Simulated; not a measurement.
## Mg$_{4}$N$_{2}$ (charge +1): geometry relaxation (part 1 of 2)

The run: geometry relaxation of Mg$_{4}$N$_{2}$, charge +1, multiplicity 2. Method and program: UKS PBE-D4/def2-SVP.

The geometry: GFN2-xTB start. Figures and captions count atoms from 1; the log counts them from 0 in places.

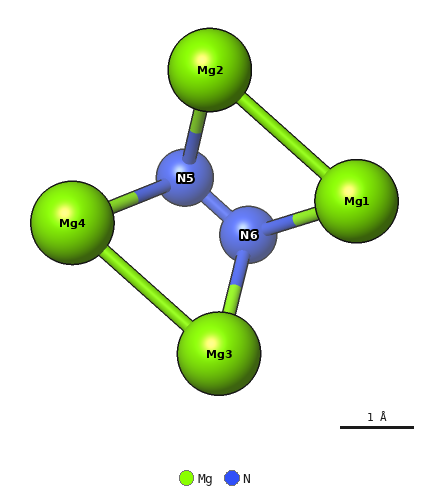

Fig. 1: The starting structure (ball-and-stick view, seen on its broad side; atoms are numbered from 1 in the order of the input). Sticks mark near contacts. Bond lengths as drawn: Mg–Mg 2.72 Å, Mg–N 2.29 Å and N–N 1.18 Å.

### The input
```yaml
crystal:
  periodic: [false, false, false]
  atoms:
    - {symbol: Mg, position_ang: [-1.580240, -1.296370, 0.004780]}
    - {symbol: Mg, position_ang: [-1.391990, 1.344350, 0.645270]}
    - {symbol: Mg, position_ang: [0.809560, -1.085500, -1.522250]}
    - {symbol: Mg, position_ang: [1.005760, 1.547690, -0.876880]}
    - {symbol: N, position_ang: [0.617500, 0.317700, 1.015300]}
    - {symbol: N, position_ang: [0.539400, -0.827870, 0.733770]}
basis:
  gaussian: {orbitals: def2-SVP}
total_charge: 1
magnetization: {spin_polarized: true, initial_magnetization: 1}
hamiltonian: {xc: pbe, dispersion: d4}
scf: {lower_state_search: "off"}
output: {orbitals: {seedname: orbitals}}
relax: {f_tol: 0.02, max_steps: 100}
```

Run on 4 threads of Arm Neoverse V2, 23 GiB of memory available, shared host.

Run as:
```bash
dft run in.yaml --threads 4 --pin off --events-out ev --progress --plain --max-ram 4787MiB
```

### Output
```
Functional definition: PBE
  name "PBE"
  cite "Perdew, Burke & Ernzerhof, Phys. Rev. Lett. 77, 3865 (1996) doi:10.1103/PhysRevLett.77.3865"
  parent pbe
  parameter kappa = 0.804
  parameter beta = 0.06672455060314922
  exchange = pbe_x(kappa = kappa, mu = beta*pi^2/3)
  correlation = pbe_c(beta = beta)
these checks for a lower state are left out or cut short: stability, starts, cluster_reference, orbital_swaps, neighbouring_geometries, increment
1060 factors; their error is unknown
mean field evaluation 1: about -24640.4029 eV, gradient 1.1e2 eV
mean field evaluation 2: about -23961.3133 eV, gradient 1.1e2 eV
mean field evaluation 4: about -24349.0282 eV, gradient 2.2e2 eV
mean field evaluation 8: about -24723.2789 eV, gradient 1.6e0 eV
mean field evaluation 16: about -24724.4639 eV, gradient 4.3e-5 eV
mean field -24724.46389205 eV, -908.6072891893 hartree, gradient 1.8e-6 eV, S^2 0.754549; 0 other end points of the search recorded, 0 dependent functions left out
the calculation of the forces begins
reference -24724.46394893 eV, -908.6072912795 hartree; 31, 30 occupied and 69, 70 virtual orbitals, 1060 factors
relax step   1: F+E_penalty+E_count = -24724.65030859 eV  Δ(F+E_penalty+E_count) = +0.000e0 eV  max|allowed force component| = 1.683e0 eV/Å  Δτ_max = 0.0000 Å  (61 SCF iters, accepted)
these checks for a lower state are left out or cut short: stability, starts, cluster_reference, orbital_swaps, neighbouring_geometries, increment
1060 factors; their error is unknown
mean field -24724.89717896 eV, -908.6232121895 hartree, gradient 1.8e-6 eV, S^2 0.755150; 0 other end points of the search recorded, 0 dependent functions left out
[... from here on the field's lines of each further geometry are left out, up to the last ...]
relax step   2: F+E_penalty+E_count = -24725.07852306 eV  Δ(F+E_penalty+E_count) = -4.282e-1 eV  max|allowed force component| = 1.466e0 eV/Å  Δτ_max = 0.1904 Å  (31 SCF iters, accepted)
relax step   3: F+E_penalty+E_count = -24725.23614608 eV  Δ(F+E_penalty+E_count) = -1.576e-1 eV  max|allowed force component| = 2.214e0 eV/Å  Δτ_max = 0.1224 Å  (27 SCF iters, accepted)
relax step   4: F+E_penalty+E_count = -24725.39163900 eV  Δ(F+E_penalty+E_count) = -1.555e-1 eV  max|allowed force component| = 2.402e0 eV/Å  Δτ_max = 0.1706 Å  (27 SCF iters, accepted)
relax step   5: F+E_penalty+E_count = -24725.52672525 eV  Δ(F+E_penalty+E_count) = -1.351e-1 eV  max|allowed force component| = 7.049e-1 eV/Å  Δτ_max = 0.1950 Å  (26 SCF iters, accepted)
relax step   6: F+E_penalty+E_count = -24725.61511890 eV  Δ(F+E_penalty+E_count) = -8.839e-2 eV  max|allowed force component| = 9.437e-1 eV/Å  Δτ_max = 0.1931 Å  (27 SCF iters, accepted)
relax step   7: F+E_penalty+E_count = -24725.77206013 eV  Δ(F+E_penalty+E_count) = -1.569e-1 eV  max|allowed force component| = 1.169e-1 eV/Å  Δτ_max = 0.1965 Å  (27 SCF iters, accepted)
relax step   8: F+E_penalty+E_count = -24725.71445211 eV  Δ(F+E_penalty+E_count) = +5.761e-2 eV  max|allowed force component| = 1.352e-1 eV/Å  Δτ_max = 0.1319 Å  (22 SCF iters, rejected (line search))
relax step   9: F+E_penalty+E_count = -24725.77862793 eV  Δ(F+E_penalty+E_count) = -6.568e-3 eV  max|allowed force component| = 5.390e-2 eV/Å  Δτ_max = 0.0659 Å  (22 SCF iters, accepted)
relax step  10: F+E_penalty+E_count = -24725.78353005 eV  Δ(F+E_penalty+E_count) = -4.902e-3 eV  max|allowed force component| = 4.195e-2 eV/Å  Δτ_max = 0.0570 Å  (19 SCF iters, accepted)
relax step  11: F+E_penalty+E_count = -24725.79187947 eV  Δ(F+E_penalty+E_count) = -8.349e-3 eV  max|allowed force component| = 7.420e-2 eV/Å  Δτ_max = 0.0818 Å  (21 SCF iters, accepted)
relax step  12: F+E_penalty+E_count = -24725.80899194 eV  Δ(F+E_penalty+E_count) = -1.711e-2 eV  max|allowed force component| = 1.133e-1 eV/Å  Δτ_max = 0.1190 Å  (23 SCF iters, accepted)
relax step  13: F+E_penalty+E_count = -24725.82791985 eV  Δ(F+E_penalty+E_count) = -1.893e-2 eV  max|allowed force component| = 1.438e-1 eV/Å  Δτ_max = 0.0986 Å  (21 SCF iters, accepted)
relax step  14: F+E_penalty+E_count = -24725.81126991 eV  Δ(F+E_penalty+E_count) = +1.665e-2 eV  max|allowed force component| = 1.596e0 eV/Å  Δτ_max = 0.1901 Å  (26 SCF iters, rejected (line search))
relax step  15: F+E_penalty+E_count = -24725.83705553 eV  Δ(F+E_penalty+E_count) = -9.136e-3 eV  max|allowed force component| = 2.065e-1 eV/Å  Δτ_max = 0.0919 Å  (21 SCF iters, accepted)
relax step  16: F+E_penalty+E_count = -24725.83972434 eV  Δ(F+E_penalty+E_count) = -2.669e-3 eV  max|allowed force component| = 2.874e-2 eV/Å  Δτ_max = 0.0469 Å  (21 SCF iters, accepted)
relax step  17: F+E_penalty+E_count = -24725.84098371 eV  Δ(F+E_penalty+E_count) = -1.259e-3 eV  max|allowed force component| = 1.606e-1 eV/Å  Δτ_max = 0.0382 Å  (20 SCF iters, accepted)
relax step  18: F+E_penalty+E_count = -24725.74015356 eV  Δ(F+E_penalty+E_count) = +1.008e-1 eV  max|allowed force component| = 4.632e0 eV/Å  Δτ_max = 0.1824 Å  (25 SCF iters, rejected (line search))
relax step  19: F+E_penalty+E_count = -24725.84248703 eV  Δ(F+E_penalty+E_count) = -1.503e-3 eV  max|allowed force component| = 2.098e-1 eV/Å  Δτ_max = 0.0488 Å  (20 SCF iters, accepted)
relax step  20: F+E_penalty+E_count = -24725.84255884 eV  Δ(F+E_penalty+E_count) = -7.181e-5 eV  max|allowed force component| = 1.103e0 eV/Å  Δτ_max = 0.0952 Å  (26 SCF iters, accepted)
relax step  21: F+E_penalty+E_count = -24725.85525905 eV  Δ(F+E_penalty+E_count) = -1.270e-2 eV  max|allowed force component| = 1.771e-1 eV/Å  Δτ_max = 0.1500 Å  (25 SCF iters, accepted)
relax step  22: F+E_penalty+E_count = -24725.85540645 eV  Δ(F+E_penalty+E_count) = -1.474e-4 eV  max|allowed force component| = 1.554e-1 eV/Å  Δτ_max = 0.0116 Å  (21 SCF iters, accepted)
relax step  23: F+E_penalty+E_count = -24725.85741462 eV  Δ(F+E_penalty+E_count) = -2.008e-3 eV  max|allowed force component| = 8.586e-3 eV/Å  Δτ_max = 0.0411 Å  (20 SCF iters, accepted)
the calculation of the forces begins
reference -24725.51504073 eV, -908.6459181909 hartree; 31, 30 occupied and 69, 70 virtual orbitals, 1060 factors
relax step  24: F+E_penalty+E_count = -24725.85786113 eV  Δ(F+E_penalty+E_count) = -4.465e-4 eV  max|allowed force component| = 2.852e-1 eV/Å  Δτ_max = 0.0652 Å  (20 SCF iters, accepted)
these checks for a lower state are left out or cut short: stability, starts, cluster_reference, orbital_swaps, neighbouring_geometries, increment
1060 factors; their error is unknown
mean field -24725.51653522 eV, -908.6459731122 hartree, gradient 2.7e-6 eV, S^2 0.768726; 0 other end points of the search recorded, 0 dependent functions left out
the calculation of the forces begins
reference -24725.51659510 eV, -908.6459753127 hartree; 31, 30 occupied and 69, 70 virtual orbitals, 1060 factors
relax step  25: F+E_penalty+E_count = -24725.85845206 eV  Δ(F+E_penalty+E_count) = -5.909e-4 eV  max|allowed force component| = 5.195e-3 eV/Å  Δτ_max = 0.0083 Å  (22 SCF iters, accepted)
```

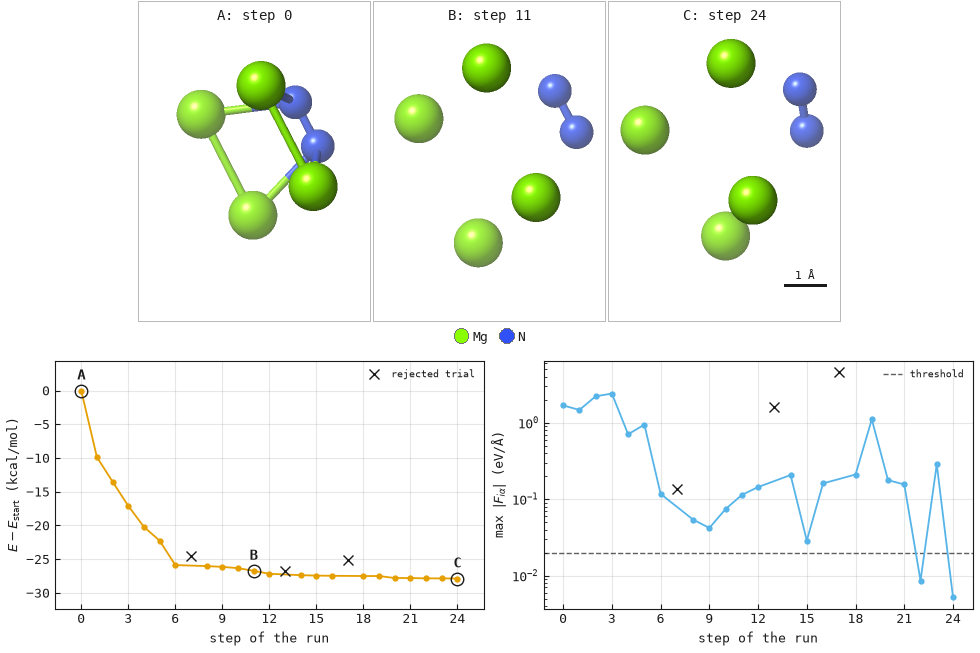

Fig. 2: Frames of the relaxation (ball-and-stick view, seen at a tilt) above the curves, on which the letters mark them (the first geometry is step 0 here and step 1 in the log).

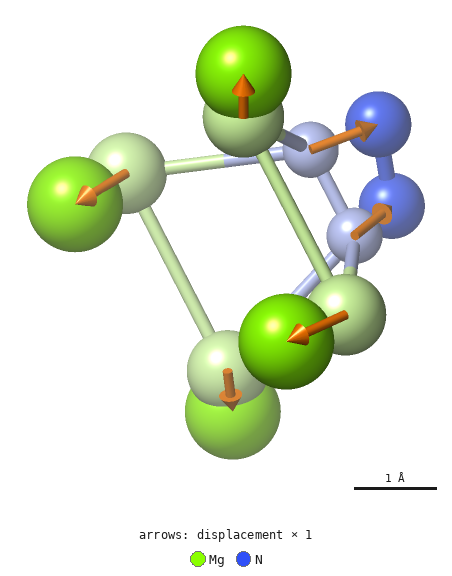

Fig. 3: Start (faint) and end (solid) with the displacements as orange arrows, at true length (ball-and-stick view, seen at a tilt). The two geometries are laid on each other by the best rigid fit. After 24 geometry steps the energy has fallen by 27.9 kcal/mol. The largest force component goes from 1.7 to 0.0052 eV/Å. The line search rejected the trial steps at points 7, 13, 17 (counted from 0) and went back. The largest moves after the best rigid fit, 0.92 Å, are those of Mg1, Mg4, N5 and N6. Largest moves by element: N 0.92 Å, Mg 0.92 Å. Distances before and after: Mg1–N6 2.290 → 3.878 Å, Mg2–N5 2.287 → 3.183 Å, Mg1–Mg2 2.724 → 3.323 Å, N5–N6 1.182 → 1.115 Å. Bonds break: Mg1–N6 (2.29 → 3.88 Å), Mg2–N5 (2.29 → 3.18 Å), Mg3–N6 (2.29 → 3.18 Å), Mg4–N5 (2.29 → 3.88 Å). (Atoms are counted from 1 in the order of the input.)

```
Total energy: -24725.85851194 eV, -908.6585405248 hartree
Atom 0 at    -2.023598    -1.029680    -0.759331 Å, force    -0.002219    -0.001246     0.000327 eV/Å
Atom 1 at    -1.644081     1.769445     0.990078 Å, force    -0.001638     0.001813     0.002389 eV/Å
Atom 2 at     1.109966    -1.534056    -1.796823 Å, force     0.002334    -0.002135    -0.001396 eV/Å
Atom 3 at     0.460345     1.718566    -1.602003 Å, force     0.001528     0.001555    -0.001328 eV/Å
Atom 4 at     0.851265    -0.011428     1.846195 Å, force    -0.002867     0.005195     0.003423 eV/Å
Atom 5 at     1.246093    -0.912847     1.321874 Å, force     0.002862    -0.005183    -0.003414 eV/Å
Dipole moment:    -0.279312     0.123090    -0.421900 e Å
Checks for a lower state left out: stability, starts, cluster_reference, orbital_swaps, neighbouring_geometries, increment
```

### Trajectory as extended XYZ (Å, eV, eV/Å), 25 frames, from step=1 to step=25
```
6
Properties=species:S:1:pos:R:3:forces:R:3 step=1 energy=-24724.65031
Mg   -1.5802   -1.2964    0.0048   -0.8959  -0.7875  -0.1560
Mg   -1.3920    1.3443    0.6453   -0.7771   0.8859   0.2436
Mg    0.8096   -1.0855   -1.5223    0.3211  -0.7000  -0.9469
Mg    1.0058    1.5477   -0.8769    0.4408   1.0019  -0.5188
N     0.6175    0.3177    1.0153    0.5591   1.2823   1.0549
N     0.5394   -0.8279    0.7338    0.3520  -1.6826   0.3232
6
Properties=species:S:1:pos:R:3:forces:R:3 step=2 energy=-24725.07852
Mg   -1.6966   -1.4409    0.0471   -0.2667  -0.0406  -0.1483
Mg   -1.4885    1.4672    0.7526   -0.2551   0.1411  -0.1038
Mg    0.9133   -1.2117   -1.6201   -0.0169  -0.0269  -0.3105
Mg    1.1280    1.6896   -0.9090   -0.0059   0.1666  -0.2605
N     0.6120    0.3298    1.0079    0.1809  -1.4662   0.0794
N     0.5319   -0.8341    0.7215    0.3636   1.2261   0.7437
6
Properties=species:S:1:pos:R:3:forces:R:3 step=3 energy=-24725.23615
Mg   -1.7306   -1.4385   -0.0086   -0.1338  -0.0136  -0.0866
Mg   -1.5183    1.4959    0.7083   -0.1287   0.0706  -0.0650
Mg    0.8811   -1.2158   -1.6716   -0.0199  -0.0026  -0.1581
Mg    1.0924    1.7208   -0.9550   -0.0148   0.0770  -0.1388
N     0.6779    0.2972    1.1058   -0.0013  -2.2142  -0.3049
N     0.5975   -0.8595    0.8211    0.2985   2.0828   0.7533
6
Properties=species:S:1:pos:R:3:forces:R:3 step=4 energy=-24725.39164
Mg   -1.7752   -1.4295   -0.0823   -0.1772  -0.0849  -0.0847
Mg   -1.5622    1.5306    0.6475   -0.1601   0.1365  -0.0285
Mg    0.8380   -1.2110   -1.7413    0.0087  -0.0704  -0.2009
Mg    1.0451    1.7517   -1.0208    0.0230   0.1524  -0.1477
N     0.7649    0.2241    1.2322    0.3149   2.2685   0.8056
N     0.6895   -0.8659    0.9647   -0.0093  -2.4022  -0.3437
6
Properties=species:S:1:pos:R:3:forces:R:3 step=5 energy=-24725.52672
Mg   -1.8304   -1.4175   -0.1653   -0.1652  -0.1175  -0.0225
Mg   -1.6135    1.5654    0.5742   -0.1460   0.1354   0.0435
Mg    0.7871   -1.2007   -1.8219    0.0656  -0.1005  -0.1659
Mg    0.9933    1.7866   -1.0988    0.0802   0.1544  -0.1054
N     0.8679    0.1783    1.3901    0.1287   0.6331   0.2914
N     0.7956   -0.9121    1.1216    0.0367  -0.7049  -0.0411
```

Run time: the PBE-D4/def2-SVP relaxation behind this (6 atoms in its input) took 34 s of wall time on 4 threads of Arm Neoverse V2. The machine was shared, and the program was a development build.
